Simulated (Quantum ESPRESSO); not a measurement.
# Monolayer GaS: surface electronic structure, part 7 of 9

Aim: the bands that angle-resolved photoemission would see on monolayer GaS, and the vacuum level.

Quantum ESPRESSO 7.5; DFT, PBE, plane waves, ultrasoft GBRV pseudopotentials, scalar-relativistic (the session's first sound run).

So far. Step 2 (The crystal that the slab is cut from: self-consistent …): At this level the gap is 1.58 eV on the k-mesh of the self-consistent run, which can miss the band edges.

## Step 8: Projected DOS and spectra (continued)

Shapes are the site's partial DOS without matrix elements, which overweights lines from ligand s bands. Emission peaks, by row:

```tsv
line	energy (eV)	height (%)
S K-beta	-5.767	26.88
S K-beta	-1.917	100
S K-beta, E along x	-5.717	33.42
S K-beta, E along x	-1.967	84.68
S K-beta, E along y	-5.717	33.42
S K-beta, E along y	-1.967	84.68
S K-beta, E along z	-5.817	14.24
S K-beta, E along z	-1.917	131.2
S K-beta, E along z	-0.167	66.2
S L2,3	-14.22	28.83
S L2,3	-11.62	100
S L2,3	-5.867	13.15
S L2,3	-3.317	7.399
Ga K-beta valence	-11.82	32.25
Ga K-beta valence	-2.267	100
Ga K-beta valence, E along x	-11.77	38.01
Ga K-beta valence, E along x	-2.317	103.6
Ga K-beta valence, E along y	-11.77	38.01
Ga K-beta valence, E along y	-2.317	103.6
Ga K-beta valence, E along z	-12.32	22.45
Ga K-beta valence, E along z	-5.667	67.87
Ga K-beta valence, E along z	-0.867	126.5
Ga L3-N1	-12.47	20.98
Ga L3-N1	-5.967	100
Ga L3-N1	-3.517	27.62
Ga L3-N1	-0.967	19.32
```

The broadened DOS, unweighted empty DOS by E, zero at the valence-band maximum; read off at these points:

```tsv
E (eV)	broadened DOS, unweighted empty DOS (states/eV/cell)
1.750	3.1e-4
2.000	0.0112
2.250	0.120
2.500	0.637
2.750	1.66
3.000	2.47
3.250	2.62
3.500	2.68
3.658	2.81
3.750	2.80
4.000	1.96
4.250	0.809
4.500	0.703
4.750	1.82
5.000	3.12
5.250	3.36
5.500	3.84
5.750	4.76
```

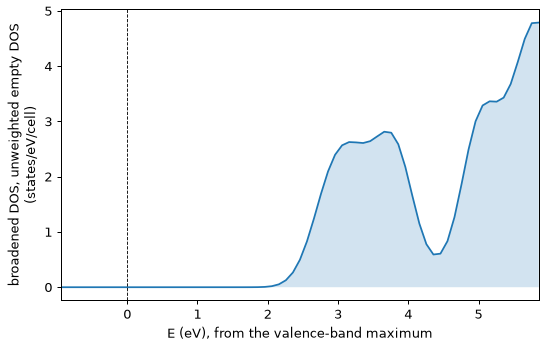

Broadened DOS, unweighted empty DOS against E.

The spectra weight each projected shell by its atomic cross section (Dirac–Hartree–Slater) and angular factor, for unpolarised light with the analyser at 54.7° from the beam. Broadening, on top of any smearing of the DOS itself: a Gaussian of 0.3 eV and a Lorentzian of 0.05 eV plus 0.03 times the binding energy (full widths). Each atom is damped by exp[−depth/(λ cos θ)], θ = 60° from the normal, λ from the universal curve. Curves are cut 10 eV under the photon energy, above any shell that the free atom's threshold puts out of reach, or at the lower edge of the window: 10.5 eV at 21.2 eV, 16.2 eV at 100 eV, 16.2 eV at 150 eV, 16.2 eV at 1486.7 eV and 16.2 eV at 9251.7 eV. Dipole terms alone, which is rough above 3 keV; no background, satellites or final-state effects.

Share of each shell in the spectrum's area (%), by photon energy:

```tsv
shell	21.2 eV	100 eV	150 eV	1486.7 eV	9251.7 eV
S 3s	0.0	2.8	2.1	9.1	37.1
S 3p	90.7	7.9	5.9	6.2	4.8
Ga 4p	9.2	0.2	0.2	2.0	4.8
Ga 3d	0.0	88.7	91.4	79.3	25.7
Ga 4s	0.1	0.5	0.4	3.4	27.6
```

Cross sections used, in Mb an electron:

```tsv
shell	21.2 eV	100 eV	150 eV	1486.7 eV	9251.7 eV
S 3s	-	0.12	0.067	9.8e-4	1.0e-5
S 3p	1.1	0.13	0.071	2.5e-4	5.0e-7
Ga 4p	0.35	0.0097	0.0076	2.1e-4	1.3e-6
Ga 3d	-	0.81	0.57	0.0015	1.2e-6
Ga 4s	0.0091	0.038	0.022	5.8e-4	1.2e-5
```

## Step 9: Bands by layer

The bands are solved at chosen points on the fixed potential, and their plane-wave coefficients give each state's share by layer.

bands.in

```
&control
  calculation = 'bands'
  prefix = 'pes'
  outdir = './tmp'
  pseudo_dir = './pp'
  verbosity = 'high'
/
&system
  ibrav = 0
  nat = 4
  ntyp = 2
  ecutwfc = 40.0
  ecutrho = 200.0
  occupations = 'smearing'
  nbnd = 33
  smearing = 'fd'
  degauss = 0.00147
/
&electrons
  conv_thr = 4e-09
  mixing_beta = 0.3
  electron_maxstep = 120
  mixing_mode = 'local-TF'
  diago_full_acc = .true.
/
ATOMIC_SPECIES
S 32.0600 s_pbe_v1.4.uspp.F.UPF
Ga 69.7230 ga_pbe_v1.4.uspp.F.UPF
CELL_PARAMETERS angstrom
 3.584067410 0.000000000 0.000000000
 -1.792033710 3.103893430 0.000000000
 0.000000000 0.000000000 19.650000000
ATOMIC_POSITIONS crystal
S 0.666666670 0.333333330 0.618352470
Ga 0.333333330 0.666666670 0.562423540
Ga 0.333333330 0.666666670 0.437576460
S 0.666666670 0.333333330 0.381647530
K_POINTS crystal
48
 0.33333333 0.33333333 0.00000000 1
 0.31666667 0.31666667 0.00000000 1
 0.30000000 0.30000000 0.00000000 1
 0.28333333 0.28333333 0.00000000 1
 0.26666667 0.26666667 0.00000000 1
 0.25000000 0.25000000 0.00000000 1
 ! [... 40 more points ...]
 0.36666667 0.26666667 0.00000000 1
 0.35000000 0.30000000 0.00000000 1
```

Started as:

```bash
OMP_NUM_THREADS=1 mpirun -n 8 pw.x -nk 8 -in bands.in > bands.out
```

What it wrote:

```text
[banner, memory and clock lines left out]
Program PWSCF v.7.5 starts

          URL

     Atomic positions and unit cell read from directory:
     ./tmp/pes.save/

     Message from routine setup:
     using ibrav=0 with symmetry is DISCOURAGED, use correct ibrav instead

     G-vector sticks info

     bravais-lattice index     =            0
     lattice parameter (alat)  =       6.7729  a.u.
     unit-cell volume          =    1475.1702 (a.u.)^3
     number of atoms/cell      =            4
     number of atomic types    =            2
     number of electrons       =        50.00
     number of Kohn-Sham states=           33
     kinetic-energy cutoff     =      40.0000  Ry
     charge density cutoff     =     200.0000  Ry
     Exchange-correlation=  SLA  PW   PBX  PBC
                           (   1   4   3   4   0   0   0)

     celldm(1)=   6.772906  celldm(2)=   0.000000  celldm(3)=   0.000000
     celldm(4)=   0.000000  celldm(5)=   0.000000  celldm(6)=   0.000000

     crystal axes: (cart. coord. in units of alat)
               a(1) = (   1.000000   0.000000   0.000000 )
               a(2) = (  -0.500000   0.866025   0.000000 )
               a(3) = (   0.000000   0.000000   5.482598 )

     reciprocal axes: (cart. coord. in units 2 pi/alat)
               b(1) = (  1.000000  0.577350 -0.000000 )
               b(2) = (  0.000000  1.154701  0.000000 )
               b(3) = (  0.000000 -0.000000  0.182395 )

     PseudoPot. # 1 for S  read from file:
     ./pp/s_pbe_v1.4.uspp.F.UPF
     Pseudo is Ultrasoft + core correction, Zval =  6.0
     Generated by new atomic code, or converted to UPF format
     Using radial grid of  907 points,  6 beta functions with:
                l(1) =   0
                l(2) =   0
                l(3) =   1
                l(4) =   1
                l(5) =   2
                l(6) =   2
     Q(r) pseudized with  8 coefficients,  rinner =    1.300   1.300   1.300
                                                       1.300   1.300

     PseudoPot. # 2 for Ga read from file:
     ./pp/ga_pbe_v1.4.uspp.F.UPF
     Pseudo is Ultrasoft + core correction, Zval = 19.0
     Generated by new atomic code, or converted to UPF format
     Using radial grid of  871 points,  6 beta functions with:
                l(1) =   0
                l(2) =   0
                l(3) =   1
                l(4) =   1
                l(5) =   2
                l(6) =   2
     Q(r) pseudized with  8 coefficients,  rinner =    1.250   1.250   1.250
                                                       1.250   1.250

     atomic species   valence    mass     pseudopotential
     S                 6.00    32.06000     S ( 1.00)
     Ga               19.00    69.72300     Ga( 1.00)

     12 Sym. Ops. (no inversion) found

                                    s                        frac. trans.

      isym =  1     identity

 cryst.   s( 1) = (     1          0          0      )
                  (     0          1          0      )
                  (     0          0          1      )

 cart.    s( 1) = (  1.0000000 -0.0000000  0.0000000 )
                  (  0.0000000  1.0000000  0.0000000 )
                  (  0.0000000  0.0000000  1.0000000 )

      isym =  2     180 deg rotation - cart. axis [0,1,0]

 cryst.   s( 2) = (    -1          0          0      )
                  (     1          1          0      )
                  (     0          0         -1      )

 cart.    s( 2) = ( -1.0000000 -0.0000000  0.0000000 )
                  (  0.0000000  1.0000000  0.0000000 )
                  (  0.0000000  0.0000000 -1.0000000 )

      isym =  3     120 deg rotation - cryst. axis [0,0,1]

 cryst.   s( 3) = (     0          1          0      )
                  (    -1         -1          0      )
                  (     0          0          1      )

 cart.    s( 3) = ( -0.5000000 -0.8660254  0.0000000 )
                  (  0.8660254 -0.5000000  0.0000000 )
                  (  0.0000000  0.0000000  1.0000000 )

      isym =  4     120 deg rotation - cryst. axis [0,0,-1]

 cryst.   s( 4) = (    -1         -1          0      )
                  (     1          0          0      )
                  (     0          0          1      )

 cart.    s( 4) = ( -0.5000000  0.8660254  0.0000000 )
                  ( -0.8660254 -0.5000000  0.0000000 )
                  (  0.0000000  0.0000000  1.0000000 )

      isym =  5     180 deg rotation - cryst. axis [1,-1,0]

 cryst.   s( 5) = (     0         -1          0      )
[...]
cart.    s( 5) = (  0.5000000 -0.8660254  0.0000000 )
[...]
isym =  6     180 deg rotation - cryst. axis [2,1,0]

 cryst.   s( 6) = (     1          1          0      )
[...]
cart.    s( 6) = (  0.5000000  0.8660254  0.0000000 )
[...]
isym =  7     inv. 180 deg rotation - cart. axis [0,0,1]

 cryst.   s( 7) = (     1          0          0      )
[...]
cart.    s( 7) = (  1.0000000 -0.0000000  0.0000000 )
[...]
isym =  8     inv. 180 deg rotation - cart. axis [1,0,0]

 cryst.   s( 8) = (    -1          0          0      )
[...]
cart.    s( 8) = ( -1.0000000 -0.0000000  0.0000000 )
[...]
isym =  9     inv.  60 deg rotation - cryst. axis [0,0,1]

 cryst.   s( 9) = (    -1         -1          0      )
[...]
cart.    s( 9) = ( -0.5000000  0.8660254  0.0000000 )
[...]
isym = 10     inv.  60 deg rotation - cryst. axis [0,0,-1]

 cryst.   s(10) = (     0          1          0      )
[...]
cart.    s(10) = ( -0.5000000 -0.8660254  0.0000000 )
[...]
isym = 11     inv. 180 deg rotation - cryst. axis [0,1,0]

 cryst.   s(11) = (     1          1          0      )
                  (     0         -1          0      )
                  (     0          0          1      )

 cart.    s(11) = (  0.5000000  0.8660254  0.0000000 )
                  (  0.8660254 -0.5000000  0.0000000 )
                  (  0.0000000  0.0000000  1.0000000 )

      isym = 12     inv. 180 deg rotation - cryst. axis [1,1,0]

 cryst.   s(12) = (     0         -1          0      )
                  (    -1          0          0      )
                  (     0          0          1      )

 cart.    s(12) = (  0.5000000 -0.8660254  0.0000000 )
                  ( -0.8660254 -0.5000000  0.0000000 )
                  (  0.0000000  0.0000000  1.0000000 )

   Cartesian axes

     site n.     atom                  positions (alat units)
         1        S      tau(   1) = (   0.5000000   0.2886751   3.3901779  )
[...]
3        Ga     tau(   3) = (  0.3333333  0.6666667  0.4375765  )
         4        S      tau(   4) = (  0.6666667  0.3333333  0.3816475  )

     number of k points=    48  Fermi-Dirac smearing, width (Ry)=  0.0015
                       cart. coord. in units 2pi/alat
        k(    1) = (   0.3333333   0.5773503   0.0000000), wk =   0.0416667
        k(    2) = (   0.3166667   0.5484828   0.0000000), wk =   0.0416667
        k(    3) = (   0.3000000   0.5196152   0.0000000), wk =   0.0416667
        k(    4) = (   0.2833333   0.4907477   0.0000000), wk =   0.0416667
        k(    5) = (   0.2666667   0.4618802   0.0000000), wk =   0.0416667
        k(    6) = (   0.2500000   0.4330127   0.0000000), wk =   0.0416667
        k(    7) = (   0.2333333   0.4041452   0.0000000), wk =   0.0416667
        k(    8) = (   0.2166667   0.3752777   0.0000000), wk =   0.0416667
        k(    9) = (   0.2000000   0.3464102   0.0000000), wk =   0.0416667
        k(   10) = (   0.1833333   0.3175426   0.0000000), wk =   0.0416667
        k(   11) = (   0.1666667   0.2886751   0.0000000), wk =   0.0416667
        k(   12) = (   0.1500000   0.2598076   0.0000000), wk =   0.0416667
        k(   13) = (   0.1333333   0.2309401   0.0000000), wk =   0.0416667
        k(   14) = (   0.1166667   0.2020726   0.0000000), wk =   0.0416667
        k(   15) = (   0.1000000   0.1732051   0.0000000), wk =   0.0416667
        k(   16) = (   0.0833333   0.1443376   0.0000000), wk =   0.0416667
[...]
cryst. coord.
[...]
k(   41) = (   0.4666667   0.0666667   0.0000000), wk =   0.0416667
        k(   42) = (   0.4500000   0.1000000   0.0000000), wk =   0.0416667
        k(   43) = (   0.4333333   0.1333333   0.0000000), wk =   0.0416667
        k(   44) = (   0.4166667   0.1666667   0.0000000), wk =   0.0416667
        k(   45) = (   0.4000000   0.2000000   0.0000000), wk =   0.0416667
        k(   46) = (   0.3833333   0.2333333   0.0000000), wk =   0.0416667
        k(   47) = (   0.3666667   0.2666667   0.0000000), wk =   0.0416667
        k(   48) = (   0.3500000   0.3000000   0.0000000), wk =   0.0416667

     Dense  grid:    70463 G-vectors     FFT dimensions: (  32,  32, 180)

     Smooth grid:    50579 G-vectors     FFT dimensions: (  27,  27, 150)

     Dynamical RAM for                 wfc:       3.17 MB

     Dynamical RAM for     wfc (w. buffer):       3.17 MB

     Dynamical RAM for           str. fact:       2.15 MB

     Dynamical RAM for           local pot:       0.00 MB

     Dynamical RAM for          nlocal pot:       6.92 MB

     Dynamical RAM for                qrad:       2.27 MB

     Dynamical RAM for          rho,v,vnew:       7.44 MB

     Dynamical RAM for           G-vectors:       4.42 MB

     Dynamical RAM for          h,s,v(r/c):       0.20 MB

     Dynamical RAM for          <psi|beta>:       0.04 MB

     Dynamical RAM for                 psi:       6.35 MB

     Dynamical RAM for                hpsi:       6.35 MB

     Dynamical RAM for                spsi:       6.35 MB

     Dynamical RAM for      wfcinit/wfcrot:       6.37 MB

     Dynamical RAM for           addusdens:      26.21 MB

     The potential is recalculated from file :
     ./tmp/pes.save/charge-density

     negative rho (up, down):  3.275E-04 0.000E+00
     Starting wfcs are   32 randomized atomic wfcs +    1 random wfcs

     Band Structure Calculation
     Davidson diagonalization with overlap

     Computing kpt #:     1  of     6 on this pool

     Computing kpt #:     2  of     6 on this pool

     Computing kpt #:     3  of     6 on this pool

     Computing kpt #:     4  of     6 on this pool

     Computing kpt #:     5  of     6 on this pool

     Computing kpt #:     6  of     6 on this pool

     ethr =  8.00E-12,  avg # of iterations = 61.2

     End of band structure calculation

          k = 0.3333 0.5774 0.0000 (  6333 PWs)   bands (ev):

   -94.8963 -94.8963 -94.8953 -94.8953 -94.8579 -94.8435 -15.6605 -15.5946
   -15.4393 -15.3891 -15.3020 -15.2720 -15.2642 -15.1857 -15.1757 -15.0274
   -12.6879 -12.5886  -7.8705  -7.0010  -5.4437  -5.0542  -3.5174  -2.8953
    -2.6829   1.4001   2.5435   3.6482   4.4378   6.0089   6.9813   7.4277
     7.5417

          k = 0.3167 0.5485 0.0000 (  6331 PWs)   bands (ev):

   -94.8963 -94.8963 -94.8953 -94.8953 -94.8579 -94.8435 -15.6603 -15.5943
   -15.4394 -15.3887 -15.3027 -15.2714 -15.2642 -15.1868 -15.1747 -15.0276
   -12.6987 -12.5981  -7.8690  -7.0000  -5.4124  -5.0217  -3.5529  -2.9025
    -2.6543   1.4222   2.5346   3.6416   4.4583   5.9405   6.9080   7.4071
     7.5628

          k = 0.3000 0.5196 0.0000 (  6319 PWs)   bands (ev):

   -94.8963 -94.8963 -94.8953 -94.8952 -94.8579 -94.8435 -15.6596 -15.5931
   -15.4397 -15.3876 -15.3044 -15.2699 -15.2644 -15.1890 -15.1724 -15.0283
   -12.7334 -12.6286  -7.8573  -6.9875  -5.3233  -4.9313  -3.6558  -2.9253
    -2.5692   1.4867   2.5170   3.6189   4.5126   5.7919   6.7828   7.2961
     7.3602

          k = 0.2833 0.4907 0.0000 (  6315 PWs)   bands (ev):

   -94.8963 -94.8962 -94.8953 -94.8951 -94.8579 -94.8435 -15.6580 -15.5909
   -15.4402 -15.3860 -15.3064 -15.2683 -15.2648 -15.1915 -15.1699 -15.0295
   -12.7940 -12.6818  -7.8256  -6.9500  -5.1859  -4.7950  -3.8044  -2.9648
    -2.4439   1.5880   2.5038   3.5799   4.5847   5.6211   6.6666   6.9569
     7.3004

          k = 0.2667 0.4619 0.0000 (  6307 PWs)   bands (ev):

[...]
7.2072

          k = 0.2500 0.4330 0.0000 (  6297 PWs)   bands (ev):

[...]
7.0012

          k = 0.2333 0.4041 0.0000 (  6295 PWs)   bands (ev):

[...]
6.7811

          k = 0.2167 0.3753 0.0000 (  6305 PWs)   bands (ev):

[...]
6.8008

          k = 0.2000 0.3464 0.0000 (  6293 PWs)   bands (ev):

[...]
6.5988

          k = 0.1833 0.3175 0.0000 (  6295 PWs)   bands (ev):

[...]
6.3164

          k = 0.1667 0.2887 0.0000 (  6297 PWs)   bands (ev):

[...]
6.0592

          k = 0.1500 0.2598 0.0000 (  6297 PWs)   bands (ev):

[...]
5.8325

          k = 0.1333 0.2309 0.0000 (  6289 PWs)   bands (ev):

[...]
5.6505

          k = 0.1167 0.2021 0.0000 (  6281 PWs)   bands (ev):

[...]
5.5661

          k = 0.1000 0.1732 0.0000 (  6271 PWs)   bands (ev):

[...]
5.5925

          k = 0.0833 0.1443 0.0000 (  6269 PWs)   bands (ev):

[...]
5.6208

[...]
k = 0.4667 0.3464 0.0000 (  6330 PWs)   bands (ev):

[...]
7.7718

          k = 0.4500 0.3753 0.0000 (  6324 PWs)   bands (ev):

[...]
7.8347

          k = 0.4333 0.4041 0.0000 (  6326 PWs)   bands (ev):

[...]
7.9140

          k = 0.4167 0.4330 0.0000 (  6318 PWs)   bands (ev):

[...]
8.0005

          k = 0.4000 0.4619 0.0000 (  6311 PWs)   bands (ev):

[...]
8.0344

          k = 0.3833 0.4907 0.0000 (  6299 PWs)   bands (ev):

[...]
7.9606

          k = 0.3667 0.5196 0.0000 (  6313 PWs)   bands (ev):

   -94.8964 -94.8962 -94.8954 -94.8951 -94.8578 -94.8435 -15.6604 -15.5938
   -15.4396 -15.3874 -15.3051 -15.2689 -15.2639 -15.1896 -15.1720 -15.0279
   -12.7220 -12.6188  -7.8827  -7.0193  -5.3135  -4.9127  -3.6126  -2.9184
    -2.6180   1.4792   2.4873   3.6403   4.5032   5.6416   6.5014   7.3243
     7.7595

          k = 0.3500 0.5485 0.0000 (  6327 PWs)   bands (ev):

   -94.8963 -94.8963 -94.8954 -94.8952 -94.8579 -94.8435 -15.6604 -15.5944
   -15.4394 -15.3887 -15.3028 -15.2712 -15.2641 -15.1869 -15.1746 -15.0276
   -12.6972 -12.5969  -7.8724  -7.0042  -5.4110  -5.0191  -3.5464  -2.9016
    -2.6616   1.4213   2.5307   3.6443   4.4578   5.9162   6.8467   7.4023
     7.5921

     XML data file, pseudopotentials, collected wavefunctions

                                        0.00s GPU  (     446 calls)
```

Elapsed: 23 s, on 8 MPI ranks of Arm Neoverse V2, shared host.

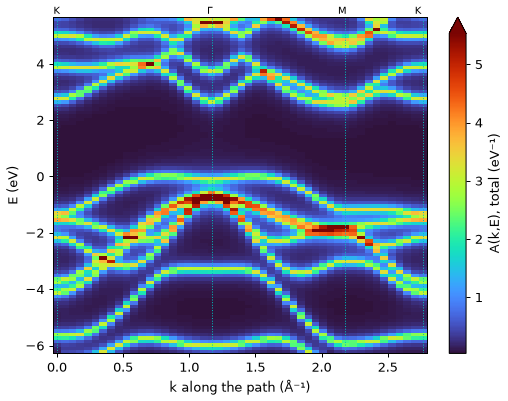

A(k,E), total over k along the path and E. Zero: valence-band maximum.

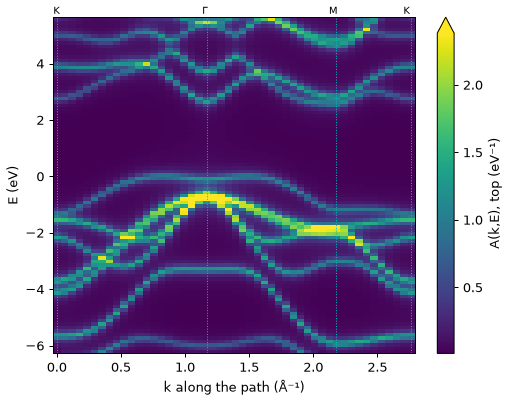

A(k,E), top over k along the path and E. Zero: valence-band maximum.

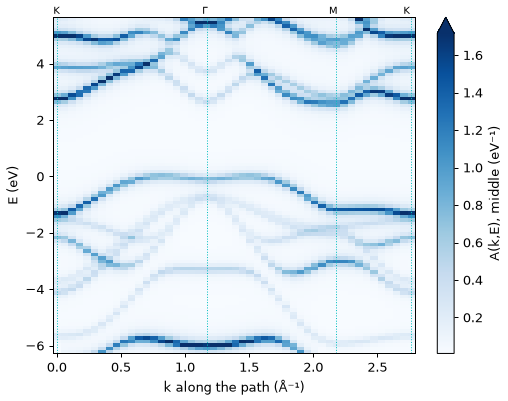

A(k,E), middle over k along the path and E. Zero: valence-band maximum.

Peaks of A(k,E) at the labelled points: for each region the eleven nearest the zero at most, each over 6 % of that point's highest, and the highest may be left out; weight and spread sum the levels within three half widths or 0.3 eV, so near peaks share levels. Peaks of the spectral function, the first 40 of 74 rows:

```tsv
point	weight on	E (eV)	A (1/eV)	weight near the peak	rms spread of levels (eV)
K	total	-5.66	3.189	1	0
K	total	-4.1	3.397	1	0
K	total	-3.7	3.405	1	0
K	total	-2.16	3.319	1	0
K	total	-1.54	3.873	2	0.106
K	total	-1.34	3.839	2	0.106
K	total	2.74	3.196	1	0
K	total	3.9	3.234	1	0
K	total	5	3.273	1	0
K	top	-5.66	1.454	0.456	0
K	top	-4.1	1.453	0.426	0
K	top	-3.7	1.569	0.464	0
K	top	-2.16	1.302	0.393	0
K	top	-1.54	1.599	0.672	0.1
K	top	-1.36	1.006	0.672	0.1
K	top	2.74	0.71	0.221	0
K	top	3.9	1.121	0.349	0
K	top	5	0.687	0.206	0
K	middle	-5.66	0.281	0.087	0
K	middle	-4.1	0.49	0.148	0
K	middle	-3.7	0.267	0.072	0
K	middle	-2.16	0.715	0.214	0
K	middle	-1.34	1.838	0.657	0.076
K	middle	2.74	1.776	0.559	0
K	middle	3.9	0.991	0.303	0
K	middle	5	1.898	0.589	0
Γ	total	-6	3.182	1	0
Γ	total	-3.3	3.207	1	0
Γ	total	-0.72	10.5	4	0.047
Γ	total	-0.12	3.517	1	0
Γ	total	2.66	3.24	1	0
Γ	total	3.74	3.236	1	0
Γ	total	5.46	6.817	2	0
Γ	top	-6	0.678	0.212	0
Γ	top	-3.3	1.328	0.414	0
Γ	top	-0.72	5.05	1.928	0.047
Γ	top	-0.12	1.347	0.372	0
Γ	top	2.66	1.401	0.433	0
Γ	top	3.74	1.44	0.447	0
Γ	top	5.46	2.196	0.643	0
```

States with weight above 0.08 nearest the zero at K of the zone, within the window kept, -6.5 to 5.7 eV (levels that the program groups as degenerate share a row):

```tsv
E (eV)	weight, total	weight, top	weight, middle
-5.65	1.00	0.46	0.09
-4.09	1.00	0.43	0.15
-3.70	1.00	0.46	0.07
-2.16	1.00	0.39	0.21
-1.54	1.00	0.45	0.10
-1.33	1.00	0.22	0.56
2.75	1.00	0.22	0.56
3.90	1.00	0.35	0.30
5.00	1.00	0.21	0.59
```

States with weight above 0.08 nearest the zero at Γ of the zone, within the window kept, -6.5 to 5.7 eV (levels that the program groups as degenerate share a row):

```tsv
E (eV)	weight, total	weight, top	weight, middle
-6.00	1.00	0.21	0.57
-3.30	1.00	0.41	0.17
-0.77	2.00	0.95	0.09
-0.67	2.00	0.97	0.06
-0.11	1.00	0.37	0.26
2.66	1.00	0.43	0.13
3.73	1.00	0.45	0.11
5.46	2.00	0.64	0.71
```

States with weight above 0.08 nearest the zero at M of the zone, within the window kept, -6.5 to 5.7 eV (levels that the program groups as degenerate share a row):

```tsv
E (eV)	weight, total	weight, top	weight, middle
-5.91	1.00	0.46	0.09
-3.02	1.00	0.32	0.36
-2.07	1.00	0.46	0.09
-1.85	1.00	0.47	0.05
-1.82	1.00	0.44	0.12
-1.18	1.00	0.28	0.44
2.57	1.00	0.31	0.38
2.81	1.00	0.41	0.18
4.65	1.00	0.38	0.24
4.87	1.00	0.36	0.27
```

(Continued in part 8 of 9.)

[Logs are printed without paths, hosts, clocks, repeated set-up lines and the standing remarks that a program may print on its own settings, such as how far it seeks lower states.]

[Hosts, paths, dates, database ids (printed as entryN), source tags and the programs' standing remarks are cut or masked in the printed files.]

[Maps of the electrostatic potential energy from the unnamed code leave out the sawtooth potential of an applied field or a dipole correction, so their vacuum need not be flat; work functions include it.]
